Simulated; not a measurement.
# CdS: what changed settings do

The task: vary one input for CdS at random, run each variation, and where one fails, undo its changes one group at a time.

Program: an electronic-structure code. Level of theory: DFT PBE, scalar-relativistic, plane waves, PAW for the reference; the trials change it, as their inputs show. These are calculated values, not measurements.

12 further runs of the same task are left out: 5 that didn't finish, 7 set aside as unsound or not needed.

## Step 1: The starting structure

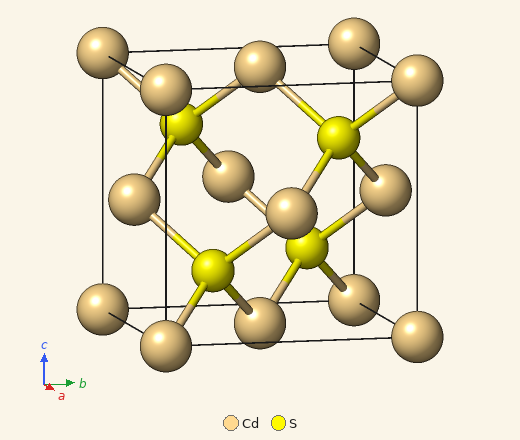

Start, viewed slightly off an axis; cadmium orange, sulfur yellow. Atoms on the faces are drawn again on the opposite ones. The cell drawn here is the conventional one.

As a file:

```cif
data_structure
_symmetry_space_group_name_H-M 'F-43m'
_symmetry_Int_Tables_number 216
_cell_length_a 5.8859
_cell_length_b 5.8859
_cell_length_c 5.8859
_cell_angle_alpha 90.000
_cell_angle_beta 90.000
_cell_angle_gamma 90.000
_cell_volume 203.91
loop_
_atom_site_label
_atom_site_type_symbol
_atom_site_symmetry_multiplicity
_atom_site_Wyckoff_symbol
_atom_site_fract_x
_atom_site_fract_y
_atom_site_fract_z
_atom_site_occupancy
Cd1 Cd 4 a 0.00000 0.00000 0.00000 1
S1 S 4 d 0.25000 0.25000 0.75000 1
```

Source of the structure: the Materials Project (structure only). It is taken as it stands there.

## Step 2: The reference input

File input.yaml:

```yaml
crystal:
  lattice:
    - [0.0, 2.9429534649, 2.9429534649]
    - [2.9429534649, 0.0, 2.9429534649]
    - [2.9429534649, 2.9429534649, 0.0]
  atoms:
    - { symbol: Cd, position: [0.0, 0.0, 0.0] }
    - { symbol: S, position: [0.25, 0.25, 0.25] }
basis:
  ecutwfc: 420
kpoints:
  mp_grid: { grid: [4, 4, 4] }
hamiltonian:
  xc: pbe
scf:
  occupations: { method: gaussian, width: 0.1 }
output:
  forces: true
  stress: true
  eigenvalues: true
```

Its results, from an earlier run: -4578.8965 eV/atom at zero smearing, pressure 1.30 GPa, largest force 0.000 eV/Å, gap on the mesh 1.08 eV, in 6 SCF cycles and 3.8 s.

The inputs are trials, many of them unsound on purpose. Their numbers show the effect of the settings and aren't properties of the material. Energies are extrapolated to zero smearing. Many trials also carry a cap on SCF cycles, which stays when other changes are undone.

## Step 3: Trial 1

Edit input.yaml of step 2 so:

```diff
@@ -9,3 +9,3 @@
 basis:
-  ecutwfc: 420
+  ecutwfc: "34 Ry"
 kpoints:
@@ -14,2 +14,3 @@
   xc: pbe
+  pseudopotentials: { kind: nc }
 scf:
```

Launch:

```
$ dft run input.yaml --threads 1 --pin off --max-ram 1331MiB --backend cpu --events-out ev --progress --plain --runs-dir out
```

Output, shortened:

```text
Warning: basis.ecutwfc = 462.593566181796 eV is below the records' recommended 1071 eV, and the density's cutoff is lower with it unless basis.ecutrho_ratio is high enough to keep the records' density cutoff: compare with a run at a higher cutoff
Warning: RAYON_NUM_THREADS=1 ignored (pool sized by the plan → 1); use --threads N
[...]
Pseudopotentials: kind: nc
Pseudopotential: Cd, nc, valence charge 20, recommended cutoff 1071 eV (normal), Cd.nc.paw
Pseudopotential: S, nc, valence charge 6, recommended cutoff 770 eV (normal), S.nc.paw (PseudoDojo's, or run here from an input of PseudoDojo's: the run reads no file of this project's for it)
Functional definition: PBE
[...]
Crystal: 2 atoms, lattice volume = 50.978 Å³
Basis set: ecut = 462.593566181796 eV, 1139 PW (Γ), exchange–correlation on 60×60×60 points (8 copies of the dense FFT grid, shifted against one another)
Bands: 17, of which v1, the nominal top of the filled ones, is band 13 counted from 1 (12 counted from 0)
Symmetry: 24 space group operations
Space group: F-43m (ITA 216), of the structure as read, at distance tolerance 3.7e-5 Å
k-points: 8 of 64 (time reversal used)
[...]
SCF iter   1: F=—  HF=-5047.705186 eV  |F-HF|=—  |Δ(HF+E_count)|=         —  Δρ=1.41e-1  dr2=2.66e0  ethr=3.10e-3  ⟨swp⟩=6.0  Hψ=794  notcnv=0
[...]
SCF iter   8: F=-5046.907221 eV  HF=-5046.907221 eV  |F-HF|=9.91e-11  |Δ(HF+E_count)|=   4.51e-8  Δρ=1.15e-6  dr2=3.39e-10  ethr=2.59e-10  ⟨swp⟩=1.9  Hψ=515  notcnv=0
[...]
SCF converged after 8 iterations
Free energy (F): -5046.907221 eV
[...]
E sigma→0 (E₀):  -5046.907221 eV
Fermi energy:    7.215626 eV
[...]
--- Forces (eV/Å), atoms counted from 1 ---
  atom   1  Cd     0.00000000    -0.00000000     0.00000000
  atom   2  S     -0.00000000     0.00000000     0.00000000
[...]
--- Stress (GPa, compression-positive) ---
       -0.883675       0.000000      -0.000000
       -0.000000      -0.883675       0.000000
        0.000000       0.000000      -0.883675
  P = ⅓ Tr σ = -0.8837 GPa (-8.837 kbar)
--- Band table (eV; the first three rows and the last of 8) ---
  k-point 0: bands = ["-97.5804", "-58.6384", "-58.6384", "-58.6384", "-5.5478", "-0.8489", "-0.8489", "-0.8489", "-0.3742", "-0.3742", "6.7260", "6.7260", "6.7260", "7.6941", "13.0478", "13.0478", "13.0478"]
[...]
```

Wall time 4.2 s (1 thread of an x86-64 CPU, shared host); peak memory 0.26 GiB.

The run converges in 8 SCF iterations on 8 irreducible k-points: pressure -0.88 GPa, gap between the k-points 0.97 eV. It warns that the cutoff lies under the recommended one.

## Step 4: Trial 2

Edit input.yaml of step 2 so:

```diff
@@ -11,3 +11,3 @@
 kpoints:
-  mp_grid: { grid: [4, 4, 4] }
+  mp_grid: { grid: [2, 3, 2] }
 hamiltonian:
@@ -15,3 +15,3 @@
 scf:
-  occupations: { method: gaussian, width: 0.1 }
+  occupations: { method: fixed }
 output:
```

Launch:

```
$ dft run input.yaml --threads 1 --pin off --max-ram 1331MiB --backend cpu --events-out ev --progress --plain --runs-dir out
```

Output, shortened:

```text
Warning: crystal.symmetry: narrowed to the stabiliser of the k-point mesh — unitary ops 24 → 2; excluded 22 operations that carry a point of the 2×3×2 mesh (shift [0, 0, 0]) off the mesh (the run samples exactly the mesh kpoints.mp_grid names, as under crystal.symmetry.detect: false, and [...]
Warning: RAYON_NUM_THREADS=1 ignored (pool sized by the plan → 1); use --threads N
[...]
Pseudopotentials: kind: paw
Pseudopotential: Cd, paw, valence charge 20, recommended cutoff 420 eV (normal), Cd.paw
Pseudopotential: S, paw, valence charge 6, recommended cutoff 420 eV (normal), S.paw
Functional definition: PBE
[...]
Crystal: 2 atoms, lattice volume = 50.978 Å³
Basis set: ecut = 420 eV, 965 PW (Γ), exchange–correlation on 60×60×60 points (8 copies of the dense FFT grid, shifted against one another)
Bands: 17, of which v1, the nominal top of the filled ones, is band 13 counted from 1 (12 counted from 0)
Symmetry: 2 space group operations
k-points: 6 of 12 (time reversal used)
[...]
SCF iter   1: F=—  HF=-9157.343520 eV  |F-HF|=—  |Δ(HF+E_count)|=         —  Δρ=6.77e-3  dr2=3.92e-2  ethr=1.77e-3  ⟨swp⟩=4.8  Hψ=439  notcnv=0  defer=9
[...]
SCF iter   7: F=-9157.334239 eV  HF=-9157.334239 eV  |F-HF|=5.46e-9  |Δ(HF+E_count)|=   1.37e-7  Δρ=2.81e-6  dr2=3.10e-9  ethr=3.85e-10  ⟨swp⟩=6.2  Hψ=474  notcnv=0
[...]
SCF converged after 7 iterations
Free energy (F): -9157.334239 eV
[...]
E sigma→0 (E₀):  -9157.334239 eV
Fermi energy:    6.714784 eV
[...]
--- Forces (eV/Å), atoms counted from 1 ---
  atom   1  Cd    -0.16752591     0.09967871    -0.16752591
  atom   2  S      0.16754476    -0.09969082     0.16754476
[...]
--- Stress (GPa, compression-positive) ---
        2.746575       1.294411      -1.120186
        1.294411       2.782607       1.294411
       -1.120186       1.294411       2.746575
  P = ⅓ Tr σ = 2.7586 GPa (27.586 kbar)
--- Band table (eV; the first three rows and the last of 6) ---
  k-point 0: bands = ["-94.7484", "-55.8279", "-55.8190", "-55.8183", "-5.4734", "-1.1131", "-1.1059", "-1.1053", "-0.6849", "-0.6836", "6.6950", "6.7141", "6.7148", "7.7045", "13.1122", "13.1159", "13.1204"]
[...]
```

It took 4.5 s on 1 thread of an x86-64 CPU, shared host; peak memory 0.3 GiB.

The run converges in 7 SCF iterations on 6 irreducible k-points: energy 229 meV per atom above the reference, pressure 2.76 GPa, largest force 0.257 eV/Å, gap between the k-points 0.99 eV. It warns that the mesh lowers the symmetry.

## Step 5: Trial 3

Edit input.yaml of step 2 so:

```diff
@@ -9,3 +9,3 @@
 basis:
-  ecutwfc: 420
+  ecutwfc: "28 Ry"
 kpoints:
@@ -16,2 +16,4 @@
   occupations: { method: gaussian, width: 0.1 }
+  n_extra_bands: -2
+  max_iter: 72
 output:
```

Launch:

```
$ dft run input.yaml --threads 1 --pin off --max-ram 1331MiB --backend cpu --events-out ev --progress --plain --runs-dir out
```

Output:

```text
Error: YAML parse error: error: line 17 column 18: invalid u64
  --> <input>:17:18
   |
15 | scf:
16 |   occupations: { method: gaussian, width: 0.1 }
17 |   n_extra_bands: -2
   |                  ^ invalid u64
18 |   max_iter: 72
19 | output:
   |
```

Wall time 0.07 s (1 thread, shared host); peak memory 0.04 GiB.

The program refuses the input.

## Step 6: Trial 3, with the band count set back

Edit input.yaml of step 5 so:

```diff
@@ -16,3 +16,2 @@
   occupations: { method: gaussian, width: 0.1 }
-  n_extra_bands: -2
   max_iter: 72
```

Launch:

```
$ dft run input.yaml --threads 1 --pin off --max-ram 1331MiB --backend cpu --events-out ev --progress --plain --runs-dir out
```

Output:

```text
Warning: basis.ecutwfc = 380.959407443832 eV is below the records' recommended 420 eV, and the density's cutoff is lower with it unless basis.ecutrho_ratio is high enough to keep the records' density cutoff: compare with a run at a higher cutoff
Warning: RAYON_NUM_THREADS=1 ignored (pool sized by the plan → 1); use --threads N
Engine: dft, x86_64-unknown-linux-gnu
Pseudopotentials: kind: paw
Pseudopotential: Cd, paw, valence charge 20, recommended cutoff 420 eV (normal), Cd.paw
Pseudopotential: S, paw, valence charge 6, recommended cutoff 420 eV (normal), S.paw
Functional definition: PBE
  parameter kappa = 0.804
  parameter beta = 0.06672455060314922
  exchange = pbe_x(kappa = kappa, mu = beta*pi^2/3)
  correlation = pbe_c(beta = beta)
Crystal: 2 atoms, lattice volume = 50.978 Å³
Basis set: ecut = 380.959407443832 eV, 869 PW (Γ), exchange–correlation on 54×54×54 points (8 copies of the dense FFT grid, shifted against one another)
Bands: 17, of which v1, the nominal top of the filled ones, is band 13 counted from 1 (12 counted from 0)
Symmetry: 24 space group operations
Space group: F-43m (ITA 216), of the structure as read, at distance tolerance 3.7e-5 Å
k-points: 8 of 64 (time reversal used)
Non-local potential: Cd, projectors of the file, l = 0: 3, l = 1: 2, l = 2: 2, l = 3: 1
Non-local potential: S, projectors of the file, l = 0: 2, l = 1: 2, l = 2: 2
PAW form: soft (Blöchl's): semilocal exchange-correlation on the pseudo side does not see the compensation charge
PAW one-centre angular grid: Cd, 590 points (default); XC on 64 Gauss nodes
PAW one-centre angular grid: S, 110 points (default); XC on 64 Gauss nodes
Initial density: superposition of atomic densities (neutral atoms: chi_scale 0, normalization atom), corrected by the library's trained network
Initial wavefunctions: pseudopotential atomic-orbital guess
Functional: x = pbe(κ = 0.804, μ = 0.2195149727645171), c = pbe(β = 0.06672455060314922)
SCF iter   1: F=—  HF=-9157.791045 eV  |F-HF|=—  |Δ(HF+E_count)|=         —  Δρ=7.20e-4  dr2=2.52e-4  ethr=1.77e-3  ⟨swp⟩=5.0  Hψ=655  notcnv=0
preconditioner: auto → none  [insulator: Δε(μ)=1.081 eV  Ē_g=12.242 eV  σ=0.100 eV  W_gap=1.00  n_scr=14 (ndim 8)  ℏωp=22.1 eV  f_vac=0.139  D(μ)=0.00/eV (n_scr^D=0)  ε∞_Penn≈4.2]
SCF iter   2: F=—  HF=-9157.791621 eV  |F-HF|=—  |Δ(HF+E_count)|=   5.76e-4  Δρ=2.67e-4  dr2=2.29e-5  ethr=9.69e-7  ⟨swp⟩=2.2  Hψ=306  notcnv=0
SCF iter   3: F=—  HF=-9157.791672 eV  |F-HF|=—  |Δ(HF+E_count)|=   5.06e-5  Δρ=1.15e-4  dr2=2.72e-6  ethr=8.79e-8  ⟨swp⟩=2.0  Hψ=203  notcnv=0
SCF iter   4: F=—  HF=-9157.791692 eV  |F-HF|=—  |Δ(HF+E_count)|=   2.01e-5  Δρ=2.84e-5  dr2=2.99e-7  ethr=1.04e-8  ⟨swp⟩=2.0  Hψ=208  notcnv=0
iter 5 did not close the SCF: its close was put off for the readings that it lacked (scf_convergence_deferred on its scf_iter line)
SCF iter   5: F=-9157.791691 eV  HF=-9157.791692 eV  |F-HF|=2.09e-8  |Δ(HF+E_count)|=   5.64e-8  Δρ=1.27e-5  dr2=6.05e-8  ethr=1.15e-9  ⟨swp⟩=1.0  Hψ=136  notcnv=0
SCF iter   6: F=-9157.791692 eV  HF=-9157.791692 eV  |F-HF|=1.26e-9  |Δ(HF+E_count)|=   4.13e-9  Δρ=2.16e-6  dr2=2.12e-9  ethr=2.33e-10  ⟨swp⟩=2.0  Hψ=480  notcnv=0
SCF 1 converged in 6 iterations: F = -9157.791692 eV  dr2 = 2.12e-9
SCF converged after 6 iterations
Free energy (F): -9157.791692 eV
Harris-Foulkes:  -9157.791692 eV  (|F-HF|=1.26e-9)
Internal energy: -9157.791692 eV  (E = F + TS)
E sigma→0 (E₀):  -9157.791692 eV
Fermi energy:    7.098388 eV
--- Per-component energies (eV) ---
  E_band       = -514.455103
  E_kinetic    = 611.432188
  E_local      = -4052.615664  (includes V_loc(G=0)·N_el)
  E_nonlocal   = 62.253692
  E_hartree    = 1859.365776
  E_xc         = -273.665103
  E_vxc        = -308.796062  (∫ρ·V_xc dr)
  E_paw        = -4683.895685  (= ΣΔE_a)
  E_vpaw       = -545.461592  (= ΣTr[D̂ρ^β])
  E_aug_tail   = 0.000012  (compensation charges beyond the density's cutoff)
  E_ewald      = -2680.666906
  E_smearing   = -0.000000  (= −TS)
  E_closure    = 0.000000  (closes the sum)
  Σ components = -9157.791692   (vs F -9157.791692, Δ=0.00e0)
--- Forces (eV/Å), atoms counted from 1 ---
  atom   1  Cd     0.00000000     0.00000000    -0.00000000
  atom   2  S     -0.00000000    -0.00000000     0.00000000
  max |Σ_I F_I| component: 1.02e-16 eV/Å
--- Stress (GPa, compression-positive) ---
        1.303440       0.000000      -0.000000
        0.000000       1.303440       0.000000
       -0.000000       0.000000       1.303440
  P = ⅓ Tr σ = 1.3034 GPa (13.034 kbar)
--- Band table (eV; the first three rows and the last of 8) ---
  k-point 0: bands = ["-94.7135", "-55.7871", "-55.7871", "-55.7871", "-5.6449", "-1.0936", "-1.0936", "-1.0936", "-0.6516", "-0.6516", "6.5557", "6.5557", "6.5557", "7.6310", "13.0714", "13.0714", "13.0714"]
  k-point 1: bands = ["-94.7135", "-55.7874", "-55.7872", "-55.7872", "-5.4432", "-1.0275", "-1.0275", "-0.8555", "-0.6475", "-0.6475", "4.1236", "6.1791", "6.1791", "9.2664", "12.7901", "13.5596", "13.5596"]
  k-point 2: bands = ["-94.7135", "-55.7876", "-55.7872", "-55.7872", "-5.2419", "-0.9818", "-0.9818", "-0.6167", "-0.6167", "-0.2932", "2.3130", "5.8417", "5.8417", "9.5149", "13.5334", "13.5334", "13.9281"]
  k-point 7: bands = ["-94.7135", "-55.7875", "-55.7874", "-55.7873", "-5.1189", "-0.8752", "-0.8612", "-0.6875", "-0.6432", "-0.0616", "2.7787", "4.4066", "4.4608", "11.8545", "11.9796", "13.7119", "14.5856"]
```

Wall time 3.9 s (1 thread of an x86-64 CPU, shared host); peak memory 0.3 GiB.

The run converges in 6 SCF iterations on 8 irreducible k-points: energy 0.63 meV per atom above the reference, pressure 1.30 GPa, gap between the k-points 1.08 eV. It warns that the cutoff lies under the recommended one.

## Step 7: Trial 4

Edit input.yaml of step 2 so:

```diff
@@ -11,7 +11,7 @@
 kpoints:
-  mp_grid: { grid: [4, 4, 4] }
+  mp_grid: { kspacing: 1.1 }
 hamiltonian:
-  xc: pbe
+  xc: rpbe
 scf:
-  occupations: { method: gaussian, width: 0.1 }
+  occupations: { method: fixed }
 output:
```

Launch:

```
$ dft run input.yaml --threads 1 --pin off --max-ram 1331MiB --backend cpu --events-out ev --progress --plain --runs-dir out
```

Output, shortened:

```text
[...]
SCF converged after 7 iterations
Free energy (F): -9168.700392 eV
[...]
E sigma→0 (E₀):  -9168.700392 eV
Fermi energy:    6.965533 eV
[...]
--- Forces (eV/Å), atoms counted from 1 ---
  atom   1  Cd     0.00000000    -0.00000000    -0.00000000
  atom   2  S     -0.00000000     0.00000000     0.00000000
[...]
--- Stress (GPa, compression-positive) ---
        6.396401       0.000000      -0.000000
       -0.000000       6.396401       0.000000
       -0.000000       0.000000       6.396401
  P = ⅓ Tr σ = 6.3964 GPa (63.964 kbar)
--- Band table (eV) ---
  k-point 0: bands = ["-94.6564", "-55.7328", "-55.7328", "-55.7328", "-5.1712", "-0.9947", "-0.9947", "-0.9947", "-0.5884", "-0.5884", "6.9655", "6.9655", "6.9655", "8.1134", "13.3844", "13.3844", "13.3844"]
[...]
```

Run time: 3.4 s. Hardware: 1 thread of an x86-64 CPU, shared host; peak memory 0.29 GiB.

The run converges in 7 SCF iterations on 3 irreducible k-points: pressure 6.40 GPa, gap between the k-points 1.15 eV.

## Step 8: Trial 5

Edit input.yaml of step 2 so:

```diff
@@ -14,4 +14,7 @@
   xc: pbe
+  dispersion: rvv10
 scf:
   occupations: { method: gaussian, width: 0.1 }
+  lower_state_search: "off"
+  max_iter: 68
 output:
```

Launch:

```
$ dft run input.yaml --threads 1 --pin off --max-ram 1331MiB --backend cpu --events-out ev --progress --plain --runs-dir out
```

Output:

```text
Error: inconsistent input (hamiltonian.dispersion, hamiltonian.xc): `dispersion: rvv10` has no transferable b for PBE exchange — Sabatini et al. (2013) fitted b=6.3 to rPW86, and the PBE refits of Peng & Perdew (2017) are task-dependent (b=6.6 S22 / b=10.0 layered). Use `xc: {exchange: rpw86, correlation: pbe}` for the original rVV10 or `xc: r2scan` for the r²SCAN+rVV10 pairing
```

Wall time 0.08 s (1 thread, shared host); peak memory 0.04 GiB.

The program refuses the input.

[end of part 1 of 2]
